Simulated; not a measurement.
# Electronic density of states of HfB₂

HfB₂, hexagonal, space group P6/mmm (No. 191), a = 3.140 Å and c = 3.480 Å. Computed with PBEsol (a plane-wave cutoff of 420 eV and 12 × 12 × 10 k-points); the density of states was taken on 24 × 24 × 18 k-points. Zero is the Fermi level. The Hf 4f peak near −11.7 eV runs off the scale; it reaches 110.

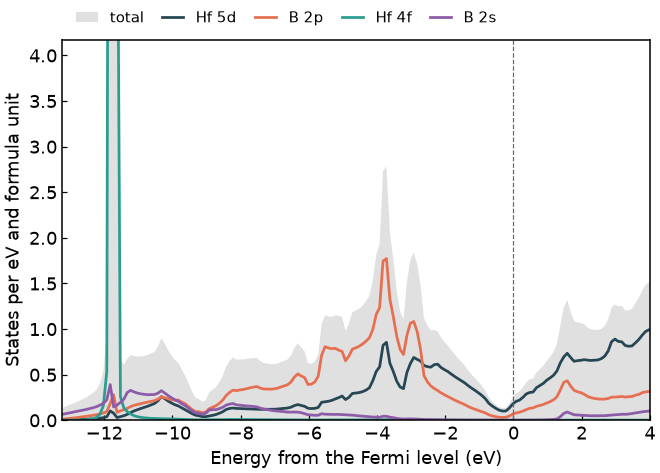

At the Fermi level the density of states is 0.26 states per eV and formula unit, mainly Hf 5d (71 %) with B 2p (26 %). The highest peak of filled states in the plot, at about −11.7 eV, is almost purely Hf 4f (98 %).

PBEsol puts filled localised shells such as Hf 4f too close to the Fermi level. Spin–orbit coupling is left out; it splits the Hf 4f level in two, over 1 eV apart. PBEsol also puts this level too high.

The run (SCF, bands and DOS, PBEsol, HfB2, 3 atoms, k-mesh 12×12×10, cutoff 420 eV, dense mesh 24×24×18) took 4.4 s on 4 threads of AMD EPYC 7B13 (Zen 3), shared host.
